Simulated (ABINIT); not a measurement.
# Beyond one shot: Ca2Pb (Fm-3m), part 2 of 2

Aim: iterate the self-energy on Ca2Pb (Fm-3m) and follow the gap from cycle to cycle.

ABINIT 10.8.3; LDA and many-body steps on it, plane waves. Known limits of the many-body steps: not at the basis limit; exchange with frozen shells missing; mesh may overstate the screening; no spin-orbit coupling; coarse k mesh.

So far. Step 5 (evGW0, cycle 1): Against G0W0 in ABINIT (2×2×2 mesh, 89 bands, screening to 106.1 eV, Godby-Needs plasmon pole), the gap moves by +0.147 eV. This first cycle still uses the starting levels; it takes the full correction, at all points of the mesh, and its linearised value is 1.210 eV. Step 6 (evGW0, cycle 2): Against the cycle before, the gap moves by −0.061 eV.

## Step 7: evGW0, cycle 3

Level of this step: evGW0 on LDA, plane waves, norm-conserving pseudopotentials (ABINIT).

run.abi reads:

```
acell 3*1.0 Angstrom
rprim 
  0.000000000000 3.801573480000 3.801573480000
  3.801573480000 0.000000000000 3.801573480000
  3.801573480000 3.801573480000 0.000000000000
ntypat 2
znucl 20 82
natom 3
typat 1 1 2
xred 
  0.750000000000 0.750000000000 0.750000000000
  0.250000000000 0.250000000000 0.250000000000
  0.000000000000 0.000000000000 0.000000000000
pp_dirpath "pseudos"
pseudos "Ca.upf, Pb.upf"
ecut 30
ngkpt 2 2 2
nshiftk 1
shiftk 0 0 0
kptopt 1
chksymbreak 0
istwfk *1
occopt 1
irdwfk 1
optdriver 4
nband 89
gwcalctyp 10
ecutsigx 30
symsigma 1
nkptgw 3
kptgw 
  0.0000000000 0.0000000000 0.0000000000
  0.5000000000 0.0000000000 0.0000000000
  0.5000000000 0.5000000000 0.0000000000
bdgw 
  14 26
  14 26
  14 26
ecuteps 3.9
irdscr 1
ppmodel 1
irdqps 1
indata_prefix "in"
outdata_prefix "out"
tmpdata_prefix "tmp"
```

Run with:

```console
> OMP_NUM_THREADS=1 mpirun -n 4 abinit run.abi > log
```

Numbers of over 12 decimals in the logs are rounded to 6 here.

The log of the run:

```text
.Version 10.8.3 of ABINIT. v10.8.2 released Aug 2026.

 Symmetries : space group Fm -3 m (#225); Bravais cF (face-center cubic)
[... echo of the input left out ...]
== DATASET  1 ==================================================================
-   mpi_nproc: 4, omp_nthreads: 1 (-1 if OMP is not activated)

--- !DatasetInfo
iteration_state: {dtset: 1, }
dimensions: {natom: 3, nkpt: 3, mband: 89, nsppol: 1, nspinor: 1, nspden: 1, mpw: 5817, }
cutoff_energies: {ecut:  30.0, pawecutdg:  -1.0, }
[...]
Convergence of QP corrections
 >>>>> For spin  1 <<<<<
.  kptgw no:  1; Maximum DeltaE = (   0.000   0.000) for band index:  1
.  kptgw no:  2; Maximum DeltaE = (  -0.039   0.210) for band index:  1
.  kptgw no:  3; Maximum DeltaE = (   0.018  -0.001) for band index: 13

== END DATASET(S) ==============================================================
================================================================================

 -outvars: echo values of variables after computation  --------
           etotal      0.0000000000E+00
            nband          89
             nkpt           3
          spgroup         225
 [... the other variables as echoed above ...]

 Calculation completed.
```

Wall time 32 s (4 MPI ranks of Arm Neoverse N1, shared host); peak memory 1.1 GiB.

Numbers from this step:

* quasiparticle gap on the points computed: 1.300 eV
* gap of the density functional on the mesh: 0.6721 eV
* k of the valence top: 0.5, 0, 0
* k of the conduction bottom: 0.5, 0.5, 0
* least direct quasiparticle gap on the computed points: 1.492 eV

Against the cycle before, the gap moves by +0.004 eV.

## Step 8: Screening, 2×2×2 mesh, 89 bands, screening to 106.1 eV

This step: RPA screening on LDA, plane waves, norm-conserving pseudopotentials.

run.abi, as its differences from that of step 7:

```diff
@@ -24,20 +24,13 @@
 irdwfk 1
-optdriver 4
+optdriver 3
 nband 89
+ecuteps 3.9
+inclvkb 2
+awtr 1
+symchi 1
 gwcalctyp 10
-ecutsigx 30
-symsigma 1
-nkptgw 3
-kptgw 
-  0.0000000000 0.0000000000 0.0000000000
-  0.5000000000 0.0000000000 0.0000000000
-  0.5000000000 0.5000000000 0.0000000000
-bdgw 
-  14 26
-  14 26
-  14 26
-ecuteps 3.9
-irdscr 1
-ppmodel 1
-irdqps 1
+mbpt_sciss 0.683 eV
+nqptdm 1
+qptdm 
+  0 0 0
 indata_prefix "in"
```

The log of the run:

```text
.Version 10.8.3 of ABINIT. v10.8.2 released Aug 2026.

 Symmetries : space group Fm -3 m (#225); Bravais cF (face-center cubic)
[... echo of the input left out ...]
== DATASET  1 ==================================================================
-   mpi_nproc: 4, omp_nthreads: 1 (-1 if OMP is not activated)

--- !DatasetInfo
iteration_state: {dtset: 1, }
dimensions: {natom: 3, nkpt: 3, mband: 89, nsppol: 1, nspinor: 1, nspden: 1, mpw: 5817, }
cutoff_energies: {ecut:  30.0, pawecutdg:  -1.0, }
electrons: {nelect:   3.40000000E+01, charge:   0.00000000E+00, occopt:   1.00000000E+00, tsmear:   1.00000000E-02, }

 SCREENING: Calculation of the susceptibility and dielectric matrices

 Based on a program developped by R.W. Godby, V. Olevano, G. Onida, and L. Reining.
 Incorporated in ABINIT by V. Olevano, G.-M. Rignanese, and M. Torrent.
.Using double precision arithmetic ; gwpc =  8

[... cell and pseudopotentials left out ...]
--------------------------------------------------------------------------------

 ==== K-mesh for the wavefunctions ====
 Number of points in the irreducible wedge :     3
[... list of points left out ...]
 Together with 48 symmetry operations and time-reversal symmetry
 yields     8 points in the full Brillouin Zone.

 ==== Q-mesh for the screening function ====
 Number of points in the irreducible wedge :     3
[... list of points left out ...]
 Together with 48 symmetry operations and time-reversal symmetry
 yields     8 points in the full Brillouin Zone.

 setmesh: FFT mesh size selected  =    36x   36x   36
          total number of points  =        46656

 vcoul_init : cutoff-mode = AUXILIARY_FUNCTION
 q-points for optical limit:   1
     1)      0.000010    0.000020    0.000030

 Dielectric matrix will be calculated only for some
 selected q points provided by the user through the input variables
 nqptdm and qptdm

- screening: taking advantage of time-reversal symmetry
- Maximum band index for partially occupied states nbvw = 17
- Remaining bands to be divided among processors   nbcw = 72
- Number of bands treated by each node ~18

 rdqps: reading QP wavefunctions of the previous step
        looking for file in_QPS
 file not found, 1st iteration initialized with KS eigenelements

 screening : performing a first self-consistency
 update of the energies in W by a scissor operator
 applying a scissor operator of [eV] :   0.683

 Number of electrons calculated from density =   34.0000; Expected =   34.0000
 average of density, n =  0.045852
 r_s =    1.7332
 omega_plasma =   20.6555 [eV]

 calculating chi0 at frequencies [eV] :
  1    0.000000E+00    0.000000E+00
  2    0.000000E+00    2.065555E+01

--------------------------------------------------------------------------------
  q-point number  1        q = ( 0.000000, 0.000000, 0.000000) [r.l.u.]
--------------------------------------------------------------------------------
[... chi0 elements left out ...]
 For q-point:  0.000010 0.000020 0.000030
  dielectric constant =  40.0995
  dielectric constant without local fields =  48.5997

  Average fulfillment of the sum rule on Im[epsilon] for q-point    1 :     58.85  [%]
[... wings left out ...]
== END DATASET(S) ==============================================================
================================================================================

 -outvars: echo values of variables after computation  --------
           etotal      0.0000000000E+00
            nband          89
             nkpt           3
          spgroup         225
 [... the other variables as echoed above ...]

 Calculation completed.
```

Run time: 9.3 s. Hardware: 4 MPI ranks; peak memory 0.76 GiB; 37 s of CPU time.

Numbers from this step:

- ε∞ with local fields, on this mesh, along the program's q direction: 40.10
- the same without local fields: 48.60
- plasma frequency: 20.66 eV
- plane waves in the screening matrix: 283

This screening uses the functional's bands under a rigid shift, the mean opening of the cycle before.

## Step 9: Screening, 2×2×2 mesh, 89 bands, screening to 106.1 eV

This step: RPA screening on LDA from quasiparticle energies, plane waves, norm-conserving pseudopotentials.

run.abi, as its differences from that of step 8:

```diff
@@ -30,7 +30,8 @@
 symchi 1
+irdqps 1
 gwcalctyp 10
-mbpt_sciss 0.683 eV
-nqptdm 1
+nqptdm 2
 qptdm 
-  0 0 0
+  0.5000000000 0.0000000000 0.0000000000
+  0.5000000000 0.5000000000 0.0000000000
 indata_prefix "in"
```

mrgscr.stdin reads:

```
2
merged
q0_SCR
out_SCR
1
```

Run with:

```console
> OMP_NUM_THREADS=1 mpirun -n 4 abinit run.abi > log; mrgscr < mrgscr.stdin
```

The log of the run:

```text
.Version 10.8.3 of ABINIT. v10.8.2 released Aug 2026.

 Symmetries : space group Fm -3 m (#225); Bravais cF (face-center cubic)
[... echo of the input left out ...]
== DATASET  1 ==================================================================
-   mpi_nproc: 4, omp_nthreads: 1 (-1 if OMP is not activated)

--- !DatasetInfo
iteration_state: {dtset: 1, }
dimensions: {natom: 3, nkpt: 3, mband: 89, nsppol: 1, nspinor: 1, nspden: 1, mpw: 5817, }
cutoff_energies: {ecut:  30.0, pawecutdg:  -1.0, }
[...]
q-point number  2        q = ( 0.500000, 0.500000, 0.000000) [r.l.u.]
--------------------------------------------------------------------------------
[... chi0 elements left out ...]
  Average fulfillment of the sum rule on Im[epsilon] for q-point    3 :     66.81  [%]

== END DATASET(S) ==============================================================
================================================================================

 -outvars: echo values of variables after computation  --------
           etotal      0.0000000000E+00
            nband          89
             nkpt           3
          spgroup         225
 [... the other variables as echoed above ...]

 Calculation completed.
```

The job ended after 7.9 s (4 MPI ranks; peak memory 0.69 GiB).

This step gave:

```yaml
plasma_frequency: 20.66 eV
plane_waves_in_the_screening_matrix: 283
```

This screening reads the quasiparticle levels of the cycle before.

## Step 10: evGW, cycle 1

This step: evGW on LDA, plane waves, norm-conserving pseudopotentials.

run.abi, as its differences from that of step 9:

```diff
@@ -24,14 +24,20 @@
 irdwfk 1
-optdriver 3
+optdriver 4
 nband 89
-ecuteps 3.9
-inclvkb 2
-awtr 1
-symchi 1
-irdqps 1
 gwcalctyp 10
-nqptdm 2
-qptdm 
+ecutsigx 30
+symsigma 1
+nkptgw 3
+kptgw 
+  0.0000000000 0.0000000000 0.0000000000
   0.5000000000 0.0000000000 0.0000000000
   0.5000000000 0.5000000000 0.0000000000
+bdgw 
+  14 26
+  14 26
+  14 26
+ecuteps 3.9
+irdscr 1
+ppmodel 1
+irdqps 1
 indata_prefix "in"
```

Run with:

```console
> OMP_NUM_THREADS=1 mpirun -n 4 abinit run.abi > log
```

The log of the run:

```text
.Version 10.8.3 of ABINIT. v10.8.2 released Aug 2026.

 Symmetries : space group Fm -3 m (#225); Bravais cF (face-center cubic)
[... echo of the input left out ...]
== DATASET  1 ==================================================================
-   mpi_nproc: 4, omp_nthreads: 1 (-1 if OMP is not activated)

--- !DatasetInfo
iteration_state: {dtset: 1, }
dimensions: {natom: 3, nkpt: 3, mband: 89, nsppol: 1, nspinor: 1, nspden: 1, mpw: 5817, }
cutoff_energies: {ecut:  30.0, pawecutdg:  -1.0, }
[...]
Convergence of QP corrections
 >>>>> For spin  1 <<<<<
.  kptgw no:  1; Maximum DeltaE = (   0.000   0.000) for band index: 11
.  kptgw no:  2; Maximum DeltaE = (   0.183   0.002) for band index: 13
.  kptgw no:  3; Maximum DeltaE = (   0.228  -0.000) for band index: 13

== END DATASET(S) ==============================================================
================================================================================

 -outvars: echo values of variables after computation  --------
           etotal      0.0000000000E+00
            nband          89
             nkpt           3
          spgroup         225
 [... the other variables as echoed above ...]

 Calculation completed.
```

Wall time 32 s (4 MPI ranks); peak memory 1.1 GiB.

This step gave:

* quasiparticle gap on the points computed: 1.395 eV
* gap of the density functional on the mesh: 0.6721 eV
* k of the valence top: 0.5, 0, 0
* k of the conduction bottom: 0.5, 0.5, 0
* least direct quasiparticle gap on the computed points: 1.563 eV

Against G0W0 in ABINIT (2×2×2 mesh, 89 bands, screening to 106.1 eV, Godby-Needs plasmon pole), the gap moves by +0.185 eV.

## Step 11: Screening, 2×2×2 mesh, 89 bands, screening to 106.1 eV

This step: RPA screening on LDA, plane waves, norm-conserving pseudopotentials.

run.abi, as its differences from that of step 10:

```diff
@@ -24,20 +24,13 @@
 irdwfk 1
-optdriver 4
+optdriver 3
 nband 89
+ecuteps 3.9
+inclvkb 2
+awtr 1
+symchi 1
 gwcalctyp 10
-ecutsigx 30
-symsigma 1
-nkptgw 3
-kptgw 
-  0.0000000000 0.0000000000 0.0000000000
-  0.5000000000 0.0000000000 0.0000000000
-  0.5000000000 0.5000000000 0.0000000000
-bdgw 
-  14 26
-  14 26
-  14 26
-ecuteps 3.9
-irdscr 1
-ppmodel 1
-irdqps 1
+mbpt_sciss 0.781 eV
+nqptdm 1
+qptdm 
+  0 0 0
 indata_prefix "in"
```

The log of the run:

```text
.Version 10.8.3 of ABINIT. v10.8.2 released Aug 2026.

 Symmetries : space group Fm -3 m (#225); Bravais cF (face-center cubic)
[... echo of the input left out ...]
== DATASET  1 ==================================================================
-   mpi_nproc: 4, omp_nthreads: 1 (-1 if OMP is not activated)

--- !DatasetInfo
iteration_state: {dtset: 1, }
dimensions: {natom: 3, nkpt: 3, mband: 89, nsppol: 1, nspinor: 1, nspden: 1, mpw: 5817, }
cutoff_energies: {ecut:  30.0, pawecutdg:  -1.0, }
[...]
[... chi0 elements left out ...]
 For q-point:  0.000010 0.000020 0.000030
  dielectric constant =  38.4020
  dielectric constant without local fields =  46.2614

  Average fulfillment of the sum rule on Im[epsilon] for q-point    1 :     59.07  [%]
[... wings left out ...]
== END DATASET(S) ==============================================================
================================================================================

 -outvars: echo values of variables after computation  --------
           etotal      0.0000000000E+00
            nband          89
             nkpt           3
          spgroup         225
 [... the other variables as echoed above ...]

 Calculation completed.
```

Elapsed: 9.3 s, on 4 MPI ranks; peak memory 0.76 GiB; 37 s of CPU time.

This step gave:

```
ε∞ with local fields, on this mesh, along the program's q direction : 38.40
the same without local fields                                       : 46.26
plasma frequency                                                    : 20.66 eV
plane waves in the screening matrix                                 : 283
```

This screening uses the functional's bands under a rigid shift, the mean opening of the cycle before.

## Step 12: Screening, 2×2×2 mesh, 89 bands, screening to 106.1 eV

This step: RPA screening on LDA from quasiparticle energies, plane waves, norm-conserving pseudopotentials.

run.abi, as its differences from that of step 11:

```diff
@@ -30,7 +30,8 @@
 symchi 1
+irdqps 1
 gwcalctyp 10
-mbpt_sciss 0.781 eV
-nqptdm 1
+nqptdm 2
 qptdm 
-  0 0 0
+  0.5000000000 0.0000000000 0.0000000000
+  0.5000000000 0.5000000000 0.0000000000
 indata_prefix "in"
```

mrgscr.stdin is that of step 9.

Run with:

```console
> OMP_NUM_THREADS=1 mpirun -n 4 abinit run.abi > log; mrgscr < mrgscr.stdin
```

The log of the run:

```text
.Version 10.8.3 of ABINIT. v10.8.2 released Aug 2026.

 Symmetries : space group Fm -3 m (#225); Bravais cF (face-center cubic)
[... echo of the input left out ...]
== DATASET  1 ==================================================================
-   mpi_nproc: 4, omp_nthreads: 1 (-1 if OMP is not activated)

--- !DatasetInfo
iteration_state: {dtset: 1, }
dimensions: {natom: 3, nkpt: 3, mband: 89, nsppol: 1, nspinor: 1, nspden: 1, mpw: 5817, }
cutoff_energies: {ecut:  30.0, pawecutdg:  -1.0, }
[...]
q-point number  2        q = ( 0.500000, 0.500000, 0.000000) [r.l.u.]
--------------------------------------------------------------------------------
[... chi0 elements left out ...]
  Average fulfillment of the sum rule on Im[epsilon] for q-point    3 :     67.09  [%]

== END DATASET(S) ==============================================================
================================================================================

 -outvars: echo values of variables after computation  --------
           etotal      0.0000000000E+00
            nband          89
             nkpt           3
          spgroup         225
 [... the other variables as echoed above ...]

 Calculation completed.
```

The job ended after 7.8 s (4 MPI ranks; peak memory 0.69 GiB).

Numbers from this step:

- plasma frequency: 20.66 eV
- plane waves in the screening matrix: 283

This screening reads the quasiparticle levels of the cycle before.

## Step 13: evGW, cycle 2

This step: evGW on LDA, plane waves, norm-conserving pseudopotentials.

run.abi, as its differences from that of step 12:

```diff
@@ -24,14 +24,20 @@
 irdwfk 1
-optdriver 3
+optdriver 4
 nband 89
-ecuteps 3.9
-inclvkb 2
-awtr 1
-symchi 1
-irdqps 1
 gwcalctyp 10
-nqptdm 2
-qptdm 
+ecutsigx 30
+symsigma 1
+nkptgw 3
+kptgw 
+  0.0000000000 0.0000000000 0.0000000000
   0.5000000000 0.0000000000 0.0000000000
   0.5000000000 0.5000000000 0.0000000000
+bdgw 
+  14 26
+  14 26
+  14 26
+ecuteps 3.9
+irdscr 1
+ppmodel 1
+irdqps 1
 indata_prefix "in"
```

Run with:

```console
> OMP_NUM_THREADS=1 mpirun -n 4 abinit run.abi > log
```

The log of the run:

```text
.Version 10.8.3 of ABINIT. v10.8.2 released Aug 2026.

 Symmetries : space group Fm -3 m (#225); Bravais cF (face-center cubic)
[... echo of the input left out ...]
== DATASET  1 ==================================================================
-   mpi_nproc: 4, omp_nthreads: 1 (-1 if OMP is not activated)

--- !DatasetInfo
iteration_state: {dtset: 1, }
dimensions: {natom: 3, nkpt: 3, mband: 89, nsppol: 1, nspinor: 1, nspden: 1, mpw: 5817, }
cutoff_energies: {ecut:  30.0, pawecutdg:  -1.0, }
[...]
Convergence of QP corrections
 >>>>> For spin  1 <<<<<
.  kptgw no:  1; Maximum DeltaE = (   0.000   0.000) for band index:  1
.  kptgw no:  2; Maximum DeltaE = (  -0.002   0.003) for band index: 13
.  kptgw no:  3; Maximum DeltaE = (  -0.010   0.000) for band index: 13

== END DATASET(S) ==============================================================
================================================================================

 -outvars: echo values of variables after computation  --------
           etotal      0.0000000000E+00
            nband          89
             nkpt           3
          spgroup         225
 [... the other variables as echoed above ...]

 Calculation completed.
```

It took 32 s on 4 MPI ranks; peak memory 1.1 GiB; 2.1 min of CPU time.

This step gave:

```
quasiparticle gap on the points computed              : 1.398 eV
gap of the density functional on the mesh             : 0.6721 eV
k of the valence top                                  : 0.5, 0, 0
k of the conduction bottom                            : 0.5, 0.5, 0
least direct quasiparticle gap on the computed points : 1.561 eV
```

Against the cycle before, the gap moves by +0.003 eV.

## Step 14: The runs together

Times are wall times on 4 MPI ranks of Arm Neoverse N1, shared host, good to a factor of about two. A run's time includes the screening step that it read.

| run | mesh | bands | screening cutoff (eV) | DFT gap (eV) | gap on the mesh (eV) | direct (eV) | ε∞ used | time |
| --- | --- | --- | --- | --- | --- | --- | --- | --- |
| G0W0 | 2×2×2 | 89 | 106.1 | 0.672 | 1.210 | 1.469 | 59.62 | 28 s |
| evGW0, cycle 1 | 2×2×2 | 89 | 106.1 | 0.672 | 1.357 | 1.564 | 59.62 | 46 s |
| evGW0, cycle 2 | 2×2×2 | 89 | 106.1 | 0.672 | 1.296 | 1.476 | 59.62 | 46 s |
| evGW0, cycle 3 | 2×2×2 | 89 | 106.1 | 0.672 | 1.300 | 1.492 | 59.62 | 46 s |
| evGW, cycle 1 | 2×2×2 | 89 | 106.1 | 0.672 | 1.395 | 1.563 | 40.10 | 49 s |
| evGW, cycle 2 | 2×2×2 | 89 | 106.1 | 0.672 | 1.398 | 1.561 | 38.40 | 49 s |

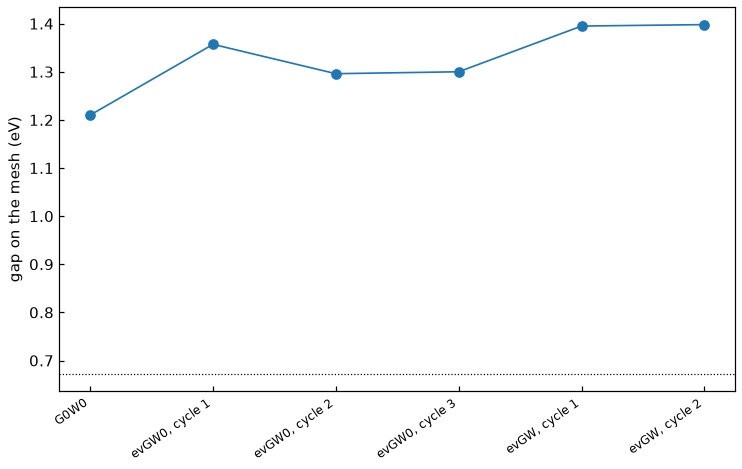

The gap through the cycles; the dotted line is the starting gap.

## Step 15: Outcome

| Item | Value |
| --- | --- |
| G0W0 | 1.210 eV |
| evGW0, cycle 1 | 1.357 eV |
| evGW0, cycle 2 | 1.296 eV |
| evGW0, cycle 3 | 1.300 eV |
| evGW, cycle 1 | 1.395 eV |
| evGW, cycle 2 | 1.398 eV |
| known limits | not at the basis limit; exchange with frozen shells missing; mesh may overstate the screening; no spin-orbit coupling; coarse k mesh |

**Reading.** Only the bands that the input lists are updated; the others, empty or deep, keep the functional's energies or take a rigid shift. The evGW loop starts from the last levels of evGW0, so its cycles and time come on top of those. evGW0 ends at 1.30 eV, +0.09 eV from G0W0, after 3 cycles that took 96 s beside the first screening; the last moved the gap by 0.004 eV. evGW ends at 1.40 eV, +0.19 eV from G0W0, after 2 cycles that took 98 s beside the first screening; the last moved the gap by 0.003 eV. The first cycle of evGW0 takes the full correction, without the factor Z, so it overshoots the one-shot value. Bands and cutoff are finite, so the gap is not at the basis limit. The miss can reach some tenths of an eV and take either sign; the mesh is an error of its own. The 2×2×2 mesh is coarse for this cell, which bears on the long-range parts of exchange and screening. Where an edge is built on 6p states of lead, bismuth or thallium, scalar-relativistic gaps usually stand too wide, by a few tenths to over one eV. The norm-conserving file of at least one element keeps a d shell over frozen s and p shells of the same row. Exchange with those shells is missing from the self-energy, an error of 0.3 to 0.9 eV in cases checked, whose sign depends on which edge lies on those atoms. The RPA ε∞ on this mesh reaches over 25; with a narrow direct gap a coarse mesh can overstate it, and the correction is then too small. In the updated screening the q = 0 part is built from Kohn-Sham bands under a rigid shift, the other q from the quasiparticle levels. The many-body steps are scalar-relativistic: spin-orbit coupling is not in them.

[Paths, hosts, dates, memory and timing lines, banners, echoed tables and standing remarks are left out of the program output.]

[Logs are printed without paths, hosts, clocks, repeated set-up lines and the standing remarks that a program may print on its own settings, such as how far it seeks lower states.]

[Runs of the session that timed out or met a known fault of the program may be left out.]

[Hosts, paths, dates, database ids (printed as entryN), source tags and the programs' standing remarks are cut or masked in the printed files.]

[G0W0 gaps are taken among the corrected bands and points alone; a level outside them can change the order at an edge.]

[Where the unnamed code stands beside ABINIT at settings called matched, ABINIT's density can come from a denser mesh and the files from another edition; pairs whose starting gaps differed by over 0.03 eV were left out, so agreement reads better than it is.]
